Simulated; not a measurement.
# The substitutional impurity Na_Si in SiC (F-43m) at charge +1, part 2 of 2

Wanted: the geometry of Na_Si at charge +1 in SiC (F-43m), and the states that it brings. We take a cell of 54 host atoms with 1 Si taken out and 1 Na put in.

Plane-wave PAW DFT, r2SCAN; relaxation and single points of a defect supercell at fixed charge in a uniform background.

So far: The starting structure; Geometry, r2SCAN.

### Step 3. Levels and charges at this geometry

Level of this step: plane-wave PAW DFT, r2SCAN; single point of a charged defect supercell on the structure relaxed with r2SCAN; PAW set soft_1.

This run also reports how far each state near the gap is spread.

qp1.point/input.yaml

```yaml
crystal:
  checkpoint: "../qp1.relax.run"
  host: checkpoint
total_charge: 1
basis:
  ecutwfc: 500
  xc_grid: 2
hamiltonian:
  xc: r2scan
  pseudopotentials: { kind: paw, paw: { folder: soft_1 } }
kpoints:
  mp_grid: { grid: [2, 2, 2], shift: [0.5, 0.5, 0.5] }
scf:
  occupations: { method: fermi_dirac, width: 0.01 }
  max_iter: 80
output:
  forces: true
  eigenvalues: true
  charged_corrections:
    epsilon: 7.06
    static_epsilon: 10.43
    defect_position: [0.333333, 0.666667, 0.666667]
  eigenstates: { localisation: true }
  populations: true
checkpoint:
  read: "../qp1.relax.run"
  write: "../qp1.point.run"
  compress: false
  write_wavefunctions: false
  write_every: 100000
```

Run with:

```
$ dft run input.yaml --threads 4 --pin off --max-ram 7536MiB --backend cpu --events-out ev --progress --plain --runs-dir out
```

Numbers of over 12 decimals in the logs are rounded to 6 here.

Log:

```text
[...]
crystal.checkpoint: the structure is that of <dir>, a `relax` run, at its step 6: its result, under r2scan at a charge of 1 e; 54 atoms read, 0 with a starting moment; crystal.structure_sha256 for this input is
[...]
Crystal: 54 atoms, lattice volume = 558.142 Å³
Basis set: ecut = 500 eV, 14163 PW (Γ), exchange–correlation on 144×144×144 points (8 copies of the dense FFT grid, shifted against one another)
Bands: 164, of which v1, the nominal top of the filled ones, is band 110 counted from 1 (109 counted from 0)
Symmetry: 1 space group operations
[...]
k-points: 4 of 8 (time reversal used)
[...]
Stability of the state it starts from, as read at its close in the unpolarized treatment: not read negative (Ritz values of 1 − χ₀K, real part plus size of imaginary part, from 1.1 to 1.3, by its mixing steps under no symmetry)
[...]
SCF iter   2: F=-24918.010293 eV  HF=-24918.010293 eV  |F-HF|=1.34e-9  |Δ(HF+E_count)|=  4.66e-10  Δρ=5.50e-7  dr2=2.83e-9  dr2_τ=2.84e-10  ethr=2.97e-12  ⟨swp⟩=3.0  Hψ=1451  notcnv=0
SCF 1 converged in 2 iterations: F = -24918.010293 eV  dr2 = 2.83e-9
[...]
SCF converged after 2 iterations
Free energy (F): -24918.010293 eV
[...]
Internal energy: -24918.010291 eV  (E = F + TS)
E sigma→0 (E₀):  -24918.010292 eV
Entropy (-TS):   -0.000002 eV (-0.000 meV/atom)
Fermi energy:    9.879797 eV
[...]
--- Forces (eV/Å), atoms counted from 1 ---
  atom   1  Si    -0.00247427     0.00049674     0.00005104
  atom   2  C     -0.00037296     0.00116577     0.00114640
  [... 2 atoms left out ...]
  atom   5  Si    -0.00292675     0.00249508     0.00666328
  [... 11 atoms left out ...]
  atom  17  Si     0.00240052    -0.00544102    -0.00170101
  atom  18  C      0.00132760    -0.00127641     0.00521717
  [... 2 atoms left out ...]
  atom  21  Si    -0.00149032     0.00584080    -0.00191150
  [... 1 atom left out ...]
  atom  23  Si    -0.00813936    -0.00677954    -0.00245300
  [... 6 atoms left out ...]
  atom  30  C     -0.00106657    -0.00138628     0.00142945
  [... 2 atoms left out ...]
  atom  33  Si    -0.00353741    -0.00207857     0.00164802
  atom  34  C      0.00489940    -0.00241253     0.00464120
  atom  35  Na    -0.00364585     0.00139940    -0.00849001
  atom  36  C      0.00342836    -0.00156187     0.00756375
  [... 18 atoms left out ...]
  max |Σ_I F_I| component: 1.22e-2 eV/Å
--- Charged-cell corrections in eV (Makov–Payne, q = +1.000 e, ε = 7.060 of the electrons, 10.430 with the ions) ---
[...]
E_corr1          = +0.357746  (monopole, q²α_M/2εL)
  F Makov-Payne    = n/a  (the rows are of the electrons' constant alone; dft place-levels tells what screens the charge)
[...]
--- Band table (eV) ---
[...]
[... further k-points left out ...]
--- Löwdin populations: 54 sites ---
  site symbol       q [e]
     0     Si      2.9306
     1      C      4.9594
  [... 2 atoms left out ...]
     4     Si      2.9407
  [... 11 atoms left out ...]
    16     Si      2.9377
    17      C      4.8610
  [... 2 atoms left out ...]
    20     Si      2.9408
  [... 1 atom left out ...]
    22     Si      2.9385
  [... 6 atoms left out ...]
    29      C      4.8621
  [... 2 atoms left out ...]
    32     Si      2.9378
    33      C      4.8606
    34     Na      8.2849
    35      C      4.8693
  [... 18 atoms left out ...]
  spilling = 0.009752 (of n_electrons = 220.000000)
```

It took 18 s on 4 threads of Arm Neoverse V2, shared host; peak memory 2.4 GiB.

From eigenstates.tsv, first k-point; energies on the run's zero. The participation number counts the atoms that a state is spread over, of 54; bands count from 0.

| spin | band | energy (eV) | occupation | participation | largest share on | share |
| --- | --- | --- | --- | --- | --- | --- |
| both | 104 | 8.389 | 2.00 | 34.4 | C20 | 0.05 |
| both | 105 | 8.508 | 2.00 | 35.9 | C16 | 0.05 |
| both | 106 | 8.509 | 2.00 | 35.8 | C12 | 0.05 |
| both | 107 | 8.948 | 2.00 | 34.0 | C10 | 0.05 |
| both | 108 | 8.949 | 2.00 | 34.0 | C10 | 0.05 |
| both | 109 | 9.770 | 2.00 | 5.4 | C36 | 0.40 |
| both | 110 | 10.107 | 0.00 | 6.5 | C30 | 0.34 |
| both | 111 | 10.110 | 0.00 | 6.5 | C34 | 0.30 |
| both | 112 | 12.194 | 0.00 | 49.3 | Si9 | 0.03 |
| both | 113 | 12.261 | 0.00 | 48.4 | Si9 | 0.03 |
| both | 114 | 12.261 | 0.00 | 48.4 | Si9 | 0.03 |

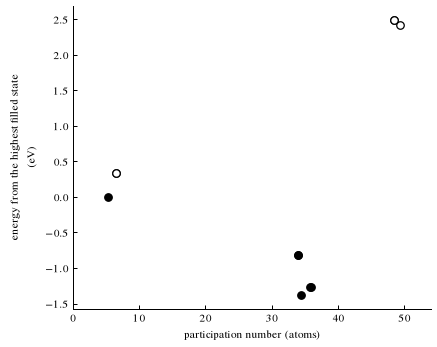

States next to the filling edge at the first k-point: energy against spread. Filled marks are occupied, open marks empty.

Under r2SCAN at the first k-point of a 2×2×2 shifted mesh, the highest filled state is spread over 5 of 54 atoms, and the lowest empty one, 0.34 eV above it, is spread over 6 of 54 atoms.

Löwdin populations of the atoms near the centre, and their excess over far atoms of the same element, which can also hold differences between inequivalent host sites (the log counts sites from 0):

| atom | distance from the centre (Å) | electrons | excess |
| --- | --- | --- | --- |
| Na35 | 0.02 | 8.285 | - |
| C34 | 2.20 | 4.861 | -0.078 |
| C18 | 2.20 | 4.861 | -0.078 |
| C30 | 2.21 | 4.862 | -0.077 |
| C36 | 2.22 | 4.869 | -0.070 |
| Si21 | 3.09 | 2.941 | 0.012 |
| Si5 | 3.09 | 2.941 | 0.012 |
| Si33 | 3.10 | 2.938 | 0.009 |

From the caveats of place-levels on the r2SCAN run of this state at a 2×2×2 shifted mesh, each cut to its opening words:

- charge +1: it parts from the run at its places by a charge that spreads by about 1.7 Å along one vector (1.3 Å or more is wide), by its potential at epsilon 7.06, taken [...]
- charge +1: its alignment with the host at atomic sites is doubtful: the mean over the far sites moves by -0.1696 eV from their farther parts to their nearer, more than [...]

### Step 4. Summary of results

```yaml
charge: +1
total_moment: none, the run has no spin polarisation
energy_over_the_lowest_state_of_this_charge_uncorrected: 0.13 eV
energy_gained_in_the_first_finished_relaxation_of_this_state_as_set_up: 5.26 eV, from the randomly displaced start
largest_displacement_from_the_ideal_sites: 0.33 Å
neighbours_of_na35: C 2.20, C 2.21, C 2.21, C 2.21, Si 3.09, Si 3.09, Si 3.09, Si 3.10, Si 3.10, Si 3.10, Si 3.10, Si 3.10, Si 3.10, Si 3.11 Å
correction_by_place_levels_image_charge_and_alignment_r2scan: -0.01 eV
move_of_na35_off_its_site: 0.02 Å
highest_filled_state_at_the_first_k_point: spread over 5 of 54 atoms
lowest_empty_state_at_the_first_k_point: 0.34 eV above it, spread over 6 of 54 atoms
```

What this shows: At charge +1 the cell relaxes by 5.26 eV from its start (a figure that depends in part on that start) in its first finished relaxation; after the last one (r2SCAN) atoms stand up to 0.33 Å from the ideal sites; at the first k-point the highest filled state is spread over 5 of 54 atoms and the lowest empty one lies 0.34 eV above it. place-levels (r2SCAN) holds charge +1 at 2 μB (lowest) and 0 μB (0.07 eV over the lowest), and puts (+1/0) at 0.32 eV above the valence top, with a gap of 1.71 eV. Another run of this charge, with another spin or start, lies 0.13 eV lower under r2SCAN at a 2×2×2 shifted mesh, a margin that sampling or further relaxation can turn. The energy fell by 5.264 eV from the randomly displaced start; against the sites as typed, C36 ends farthest off, by 0.33 Å, once the mean shift is taken out. Limits: r2SCAN makes the gap too small and tends to spread out bound carriers.

[Logs are printed without paths, hosts, clocks, repeated set-up lines and the standing remarks that a program may print on its own settings, such as how far it seeks lower states.]

[Hosts, paths, dates, database ids (printed as entryN), source tags and the programs' standing remarks are cut or masked in the printed files.]

[A defect's name tells the site on which it was built; relaxed atoms can leave that site.]

[For some hosts the program warned that the k-mesh of the response run may be too coarse for force constants and the static dielectric constant; such warnings are not shown here.]
